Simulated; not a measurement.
# MgF2 (P4_2/mnm):Be_Mg, thermodynamic levels from a 72-atom cell

Charge states of Be_Mg in MgF2 (P4_2/mnm), set against the band edges. Model: a cell of 72 host atoms with 1 Mg taken out and 1 Be put in.

Program: an electronic-structure code. Level of theory: place-levels on PBEsol runs: charge-transition levels and formation energies with image-charge correction and potential alignment at the atomic sites; PAW set soft_1. Results are calculated unless marked as measured.

### 1. Set-up

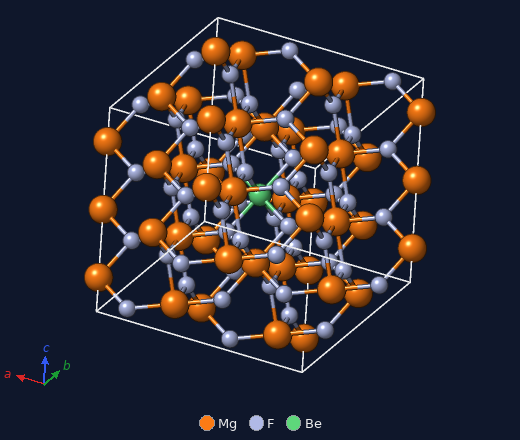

The starting structure, seen from a free direction (magnesium orange, fluorine light blue, beryllium green). Some periodic images of atoms are drawn too.

The cell holds 72 atoms: 23 Mg, 48 F and 1 Be. Cell: a = 9.279 Å, b = 9.279 Å, c = 9.191 Å, α = 90.0°, β = 90.0°, γ = 90.0°. It derives from MgF2 (space group P4_2/mnm). Nearest the centre at fractional (0.500, 0.500, 0.667): Be68 at 0.00 Å, F15 at 1.99 Å, F71 at 1.99 Å, F28 at 2.00 Å, F54 at 2.00 Å, F34 at 2.00 Å, F48 at 2.00 Å, Mg62 at 3.06 Å.

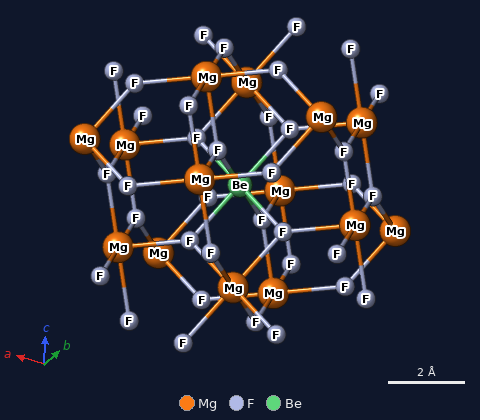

The atoms within 5 Å of the centre.

As a file:

```xyz
72
Lattice="9.2787 0.0000 0.0000 0.0000 9.2787 0.0000 0.0000 0.0000 9.1909" Properties=species:S:1:pos:R:3 pbc="T T T"
Mg    2.3197    2.3197    1.5318
Mg    0.0000    0.0000    0.0000
F     3.2315    3.2315    0.0000
F     3.7276    0.9118    1.5318
F     1.4079    1.4079    0.0000
F     0.9118    3.7276    1.5318
Mg    2.3197    2.3197    4.5955
Mg    0.0000    0.0000    3.0636
F     3.2315    3.2315    3.0636
F     3.7276    0.9118    4.5955
F     1.4079    1.4079    3.0636
F     0.9118    3.7276    4.5955
Mg    2.3197    2.3197    7.6591
Mg    0.0000    0.0000    6.1273
F     3.2315    3.2315    6.1273
F     3.7276    0.9118    7.6591
F     1.4079    1.4079    6.1273
F     0.9118    3.7276    7.6591
Mg    2.3197    6.9591    1.5318
Mg    0.0000    4.6394    0.0000
F     3.2315    7.8709    0.0000
F     3.7276    5.5512    1.5318
F     1.4079    6.0472    0.0000
F     0.9118    8.3669    1.5318
Mg    2.3197    6.9591    4.5955
Mg    0.0000    4.6394    3.0636
F     3.2315    7.8709    3.0636
F     3.7276    5.5512    4.5955
F     1.4079    6.0472    3.0636
F     0.9118    8.3669    4.5955
Mg    2.3197    6.9591    7.6591
Mg    0.0000    4.6394    6.1273
F     3.2315    7.8709    6.1273
F     3.7276    5.5512    7.6591
F     1.4079    6.0472    6.1273
F     0.9118    8.3669    7.6591
Mg    6.9591    2.3197    1.5318
Mg    4.6394    0.0000    0.0000
F     7.8709    3.2315    0.0000
F     8.3669    0.9118    1.5318
F     6.0472    1.4079    0.0000
F     5.5512    3.7276    1.5318
Mg    6.9591    2.3197    4.5955
Mg    4.6394    0.0000    3.0636
F     7.8709    3.2315    3.0636
F     8.3669    0.9118    4.5955
F     6.0472    1.4079    3.0636
F     5.5512    3.7276    4.5955
Mg    6.9591    2.3197    7.6591
Mg    4.6394    0.0000    6.1273
F     7.8709    3.2315    6.1273
F     8.3669    0.9118    7.6591
F     6.0472    1.4079    6.1273
F     5.5512    3.7276    7.6591
Mg    6.9591    6.9591    1.5318
Mg    4.6394    4.6394    0.0000
F     7.8709    7.8709    0.0000
F     8.3669    5.5512    1.5318
F     6.0472    6.0472    0.0000
F     5.5512    8.3669    1.5318
Mg    6.9591    6.9591    4.5955
Mg    4.6394    4.6394    3.0636
F     7.8709    7.8709    3.0636
F     8.3669    5.5512    4.5955
F     6.0472    6.0472    3.0636
F     5.5512    8.3669    4.5955
Mg    6.9591    6.9591    7.6591
Be    4.6394    4.6394    6.1273
F     7.8709    7.8709    6.1273
F     8.3669    5.5512    7.6591
F     6.0472    6.0472    6.1273
F     5.5512    8.3669    7.6591
```

Screening for the image-charge correction: ε∞ = (2.03, 2.03, 2.06), ε0 = (5.73, 5.73, 4.84), from a response run on this crystal (DFPT, PBEsol) at that run's own cell.

The cell's shortest repeat is 9.2 Å.

### 2. What was run first

Levels follow from differences of total energies between charge states, each relaxed by itself.

Each atom starts 0.05 Å or so off its site in a random direction: a symmetric start keeps its symmetry, and would miss off-centre moves and Jahn–Teller distortions. Forces are taken at one point at (¼, ¼, ¼). The cell holds 1 electron more than the neutral one, with a uniform background that keeps it neutral on the whole. The electron count is odd, so at least one spin is unpaired; this run locks the moment at 1 μB.

The sampling was tested on the host first: at the k-points planned (1x1x1 shifted 0.25 0.25 0.25) its energy lies 0.000 eV an atom from the dense-mesh value, under the bound of 0.02 eV set for this test; that bounds the host's error, not the defect's.

One state's input; the others differ in charge, spin, start and seed, and in occupations where the table says so.

Contents of qm1_M1.relax/input.yaml:

```yaml
crystal:
  lattice:
    - [4.63936861, 0.0, 0.0]
    - [0.0, 4.63936861, 0.0]
    - [0.0, 0.0, 3.06364118]
  atoms:
    - { symbol: Mg, position: [0.5, 0.5, 0.5] }
    - { symbol: Mg, position: [0.0, 0.0, 0.0] }
    - { symbol: F, position: [0.69653738, 0.69653738, 0.0] }
    - { symbol: F, position: [0.80346262, 0.19653738, 0.5] }
    - { symbol: F, position: [0.30346262, 0.30346262, 0.0] }
    - { symbol: F, position: [0.19653738, 0.80346262, 0.5] }
  supercell: [2, 2, 3]
  defects: [{ substitution: { at: 67, symbol: Be } }]
total_charge: -1
basis:
  ecutwfc: 420
  xc_grid: 2
hamiltonian:
  xc: pbesol
  pseudopotentials: { kind: paw, paw: { folder: soft_1 }, xc_functional: pbe }
kpoints:
  mp_grid: { grid: [1, 1, 1], shift: [0.25, 0.25, 0.25] }
magnetization:
  spin_polarized: true
  initial_magnetization: 1
  spin_locking: { lock_magnetization: hard }
scf:
  occupations: { method: fixed }
  max_iter: 60
output:
  forces: true
  charged_corrections: { epsilon: [2.03, 2.03, 2.06], static_epsilon: [5.73, 5.73, 4.84] }
relax:
  f_tol: 0.02
  max_steps: 80
  random_displacement: { amplitude: 0.05, seed: 3487 }
checkpoint:
  write: "../qm1_M1.relax.run"
  compress: false
  write_wavefunctions: true
  write_every: 100000
```

Started as:

```console
dft run input.yaml --threads 4 --pin off --max-ram 7536MiB --backend cpu --events-out ev --progress --plain --runs-dir out
```

The relaxed structure is kept and the sampling changed to a 2×2×2 shifted mesh.

The run of this state that the levels use, under PBEsol:

Contents of qm1_M1.point/input.yaml:

```yaml
crystal:
  checkpoint: "../qm1_M1.relax.run"
  host: checkpoint
total_charge: -1
basis:
  ecutwfc: 420
  xc_grid: 2
hamiltonian:
  xc: pbesol
  pseudopotentials: { kind: paw, paw: { folder: soft_1 }, xc_functional: pbe }
kpoints:
  mp_grid: { grid: [2, 2, 2], shift: [0.5, 0.5, 0.5] }
magnetization:
  spin_polarized: true
  initial_magnetization: 1
  spin_locking: { lock_magnetization: hard }
scf:
  occupations: { method: fermi_dirac, width: 0.01 }
  max_iter: 60
output:
  forces: true
  eigenvalues: true
  charged_corrections:
    epsilon: [2.03, 2.03, 2.06]
    static_epsilon: [5.73, 5.73, 4.84]
    defect_position: [0.5, 0.5, 0.666667]
  eigenstates: { localisation: true }
  populations: true
  efg: {}
  band_densities: [{ bands: [v1, v1] }, { bands: [c1, c1] }]
  write_density: true
  write_potential: true
  volumetric_format: npy
checkpoint:
  read: "../qm1_M1.relax.run"
  write: "../qm1_M1.point.run"
  compress: false
  write_wavefunctions: false
  write_every: 100000
```

Relaxations under PBEsol at one point at (¼, ¼, ¼); times on 4 threads of Arm Neoverse V2, shared host:

```csv
charge,moment (μB),occupations,outcome,steps,largest displacement against the far atoms (Å),time
−1,1,fixed,converged,6,0.21,2 min
0,0,fixed,converged,5,0.20,56 s
+1,1,fixed,converged,23,0.23,11 min
```

Single points under PBEsol at a 2×2×2 shifted mesh; times on 4 threads of Arm Neoverse V2, shared host:

```csv
charge,moment (μB),occupations,outcome,time
−1,1,fermi-dirac,converged,2.4 min
0,0,fermi-dirac,converged,67 s
+1,1,fermi-dirac,converged,2.9 min
```

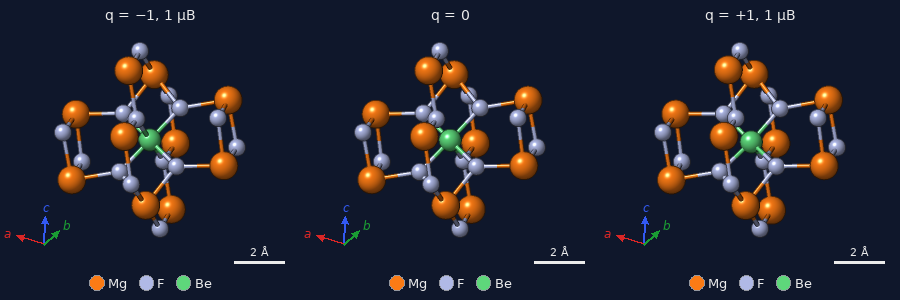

The structures near the centre after relaxation with PBEsol, by charge.

Distances (Å) from Be68 to the nearest atoms after relaxation with PBEsol:

```csv
charge,moment (μB),1.,2.,3.,4.,5.,6.
−1,1,F 1.80,F 1.80,F 1.81,F 1.81,F 1.84,F 1.85
0,0,F 1.81,F 1.81,F 1.81,F 1.81,F 1.81,F 1.89
+1,1,F 1.68,F 1.79,F 1.79,F 1.79,F 1.79,F 2.09
```

### 3. Levels against the band edges, PBEsol

A charged cell interacts with its images and the background, and its potential has another zero than the host's. place-levels removes the first by a point-charge model, screened by the static dielectric constant since the ions have relaxed around the charge, and the second by comparing potentials at atoms far from the defect.

The host is a run of the defect-free crystal in the same cutoffs, grids and k-points, so that basis and sampling errors cancel in part in the differences. Its band edges come from a run of the primitive cell that searches the zone for them. The host is run in a cell of 18 atoms on a matching mesh. Chemical potentials are energies per atom of Mg (hcp) and Be (hcp), run with the same functional and cutoff.

Contents of levels.point.yaml:

```yaml
host:
  run: host.point.run
  levels_from: { run: edges.point.run }
states: [qm1_M1.point.run, q0.point.run, qp1_M1.point.run]
geometry_from:
  qm1_M1.point.run: qm1_M1.relax.run
  q0.point.run: q0.relax.run
  qp1_M1.point.run: qp1_M1.relax.run
  host.point.run: host.relax.run
chemical_potentials:
  Mg:
    energy: -1912.054729
    dataset: "<sha256 of the dataset>"
  Be:
    energy: -90.352564
    dataset: "<sha256 of the dataset>"
epsilon: [2.03, 2.03, 2.06]
static_epsilon: [5.73, 5.73, 4.84]
vertical:
  - { from: qm1_M1.point.run, to: qm1_M1.point_neutral.run }
  - { from: qp1_M1.point.run, to: qp1_M1.point_neutral.run }
```

Started as:

```console
dft place-levels levels.point.yaml -- --threads 4 --pin off --max-ram 7536MiB
```

Numbers of over 12 decimals in the logs are rounded to 6 here.

The log of the run:

```text
[... repeated set-up lines and file paths are left out, and long positions are rounded to six places ...]
(+1/0) 0.000 eV above the valence edge (-0.295 eV without the band-filling correction), 6.887 eV under the conduction edge
(0/-1) 6.934 eV above the valence edge (+7.646 eV without the band-filling correction), in the conduction band
formation energy of charge +1: +2.105 eV with the Fermi level at the valence edge
formation energy of charge 0: +2.105 eV with the Fermi level at the valence edge
formation energy of charge -1: +9.039 eV with the Fermi level at the valence edge
vertical -1 to 0: no energy, since no alignment is typed
  the change from vertical[0].from (qm1_M1.point.run) to vertical[0].to (qm1_M1.point_neutral.run): by its potential at epsilon [2.03, 2.03, 2.06] it is spread over the cell along a vector, with an rms radius of about 7.2 Å (4.5 4.5 3.3 Å across the planes of [...]
vertical +1 to 0: no energy, since no alignment is typed
  the change from vertical[1].from (qp1_M1.point.run) to vertical[1].to (qp1_M1.point_neutral.run): by its potential at epsilon [2.03, 2.03, 2.06] it stands at 0.605 0.603 0.667, with an rms radius of about 4.4 Å (2.6 2.6 2.3 Å across the planes of the cell's [...]
  edges by pbesol of host.levels_from (edges.point.run), its mesh sampled to repeats of 27.57 Å (the valence edge +0.099 eV and the conduction edge -0.585 eV from those of the host's own run), gap 6.887 eV; the host is sampled to repeats of 26.12 Å
  the defect's cells are sampled to repeats of 26.12 Å, like sampling
  charge +1: -82608.8750 eV with its correction of +0.152 eV, at epsilon [5.73, 5.73, 4.84], aligned at sites: -0.2549 eV, mean over 37 atomic sites at or beyond 4.60 Å from the defect at [0.5000, 0.5000, 0.6667], with +0.000000 for the charge's moments and [...]
  charge 0: +0.000 eV for its dipole among its images, +0.000 omitted
  charge -1: -82597.1140 eV with its correction of +0.377 eV, at epsilon [5.73, 5.73, 4.84], aligned at sites: +0.0299 eV, mean over 37 atomic sites at or beyond 4.60 Å from the defect at [0.5000, 0.5000, 0.6667], with +0.000000 for the charge's moments and [...]
  of states[2] (qp1_M1.point.run): it parts from the run at its places by a charge that spreads by about 2.6 Å along one vector (1.6 Å or more is wide), by its potential at epsilon [2.03, 2.03, 2.06], taken for that of held ions (one typed too small widens [...]
  of states[0] (qm1_M1.point.run): it parts from the run at its places by a charge that spreads by about 4.5 Å along one vector (1.6 Å or more is wide), by its potential at epsilon [2.03, 2.03, 2.06], taken for that of held ions (one typed too small widens [...]
  of vertical[0].from (qm1_M1.point.run): stability_check_not_made; [...]
  of vertical[1].from (qp1_M1.point.run): it parts from the run at its places by a charge that spreads by about 2.6 Å along one vector (1.6 Å or more is wide), by its potential at epsilon [2.03, 2.03, 2.06], taken for that of held ions (one typed too small [...]
```

It took 0.3 s on 4 threads of Arm Neoverse V2, shared host.

Levels between the charges placed, in eV above the valence top:

```
        gap (eV)  (+1/0)  (0/−1)
PBEsol      6.89    0.00    6.93
```

Corrections by state:

```
charge  moment (μB)  image terms and alignment (eV)  band filling (eV)                               ε used  over the lowest of its charge, as the program ranks them, band filling apart (eV)
    +1          1.0                           0.152             -0.295  principal values (4.84, 5.73, 5.73)                                                                              0.000
     0          0.0                           0.000                  -                                    -                                                                              0.000
    −1          1.0                           0.377             -0.712  principal values (4.84, 5.73, 5.73)                                                                              0.000
```

The charged structures listed were also run neutral, and place-levels reads from each pair, by the potential or the spins, how wide the charge is by which they differ; that can be the carrier of either run.

```
charge  rms radius (Å)  spread where it is widest against the cell (Å)  wide from (Å)  reading
    +1             4.4                                            2.64           1.61     wide
    −1             7.2                                            4.48           1.61     wide
```

The neutral runs of these pairs need not share the spin of the lowest neutral state, and very wide values only mean spread over the cell.

From the program's caveats on the states, each cut to its opening words:

- charge +1 (1 μB): it parts from the run at its places by a charge that spreads by about 2.6 Å along one vector (1.6 Å or more is wide), by its potential at epsilon [2.03, 2.03, [...]
- charge +1 (1 μB): a band-filling correction moves a carrier to the host's band edge, which changes its energy by -0.295 eV
- charge −1 (1 μB): it parts from the run at its places by a charge that spreads by about 4.5 Å along one vector (1.6 Å or more is wide), by its potential at epsilon [2.03, 2.03, [...]
- charge −1 (1 μB): a band-filling correction moves a carrier to the host's band edge, which changes its energy by -0.712 eV
- charge −1 (1 μB): its alignment with the host at atomic sites is doubtful: the mean over the far sites moves by -0.0986 eV from their farther parts to their nearer, more than [...]
- charge −1 (1 μB): flagged: stability check not made

Formation energies (eV), elemental references (Δμ(Mg) = 0.00 eV, Δμ(Be) = 0.00 eV):

```
charge  Fermi level at the valence top  at the conduction bottom
    +1                            2.11                      8.99
     0                            2.11                      2.11
    −1                            9.04                      2.15
```

### 4. Effect of the sampling

The relaxations' own energies give the levels at their sampling, for comparison.

Contents of levels.relax_mesh.yaml:

```yaml
host:
  run: host.relax.run
  levels_from: { run: edges.relax.run }
states: [qm1_M1.relax.run, q0.relax.run, qp1_M1.relax.run]
chemical_potentials:
  Mg:
    energy: -1912.054729
    dataset: "<sha256 of the dataset>"
  Be:
    energy: -90.352564
    dataset: "<sha256 of the dataset>"
```

Started as:

```console
dft place-levels levels.relax_mesh.yaml -- --threads 4 --pin off --max-ram 7536MiB
```

The log of the run:

```text
[...]
formation energy of charge +1: +2.105 eV with the Fermi level at the valence edge
formation energy of charge 0: +2.105 eV with the Fermi level at the valence edge
formation energy of charge -1: +9.039 eV with the Fermi level at the valence edge
  edges by pbesol of host.levels_from (edges.relax.run), its mesh sampled to repeats of 27.57 Å (the valence edge +0.099 eV and the conduction edge -0.585 eV from those of the host's own run), gap 6.887 eV; the host is sampled to repeats of 13.06 Å
[... the lines on each state left out ...]
```

Elapsed: 0.11 s, on 4 threads.

Levels between neighbouring charges, in eV above the valence top:

|  | gap (eV) | (+1/0) | (0/−1) |
| --- | --- | --- | --- |
| one point at (¼, ¼, ¼) | 6.89 | 0.00 | 6.93 |
| a 2×2×2 shifted mesh | 6.89 | 0.00 | 6.93 |

Going from one point at (¼, ¼, ¼) to a 2×2×2 shifted mesh moves formation energies against the elements by up to 0.00 eV; band-filling terms, which differ between samplings, are in these energies.

### 5. Results

```
gap of the host                                                             : 6.89 eV (PBEsol)
level (plus 1/0)                                                            : 0.00 eV above the valence top (-0.29 eV above the valence top without the band-filling term)
level (0/minus 1)                                                           : 6.93 eV above the valence top, past the conduction bottom (7.65 eV above the valence top without the band-filling term)
lowest of the charges placed, just above the valence top (0.02 eV)          : 0
lowest of the charges placed, just below the conduction bottom (0.02 eV)    : 0
lowest formation energy at mid-gap of the charges run, elemental references : 2.11 eV
```

Of the charges placed (−1, 0 and +1), 0 is the lowest from 0.02 eV above the valence top to 0.02 eV below the conduction bottom, a gap of 6.89 eV. States placed: +1 at 1 μB; 0 at 0 μB; −1 at 1 μB. Other spin states or structures, where not listed, weren't placed. The program finds carriers beyond a band edge of the host and adds a band-filling term at charge −1 (-0.71 eV) and +1 (-0.29 eV); steps to such a charge show no bound level, and a defect level inside a band would be read the same way. Be is taken at its element; compounds, which aren't counted here, bound the chemical potentials and would shift these formation energies. Going from one point at (¼, ¼, ¼) to a 2×2×2 shifted mesh moves formation energies against the elements by up to 0.00 eV; band-filling terms, which differ between samplings, are in these energies. The program doubts the alignment of potentials for at least one state, a sign that the cell is small. Keep in mind: PBEsol makes the gap too small and tends to spread out bound carriers; where a gas molecule sets a chemical potential or the host's formation energy, its binding is uncorrected.

[Logs are printed without paths, hosts, clocks, repeated set-up lines and the standing remarks that a program may print on its own settings, such as how far it seeks lower states.]

[Hosts, paths, dates, database ids (printed as entryN), source tags and the programs' standing remarks are cut or masked in the printed files.]

[Where a table of states has a column of steps, it counts the stored structures, which are thinned; the runs took as many ionic steps or more.]

[A defect's name tells the site on which it was built; relaxed atoms can leave that site.]

[For some hosts the program warned that the k-mesh of the response run may be too coarse for force constants and the static dielectric constant; such warnings are not shown here.]
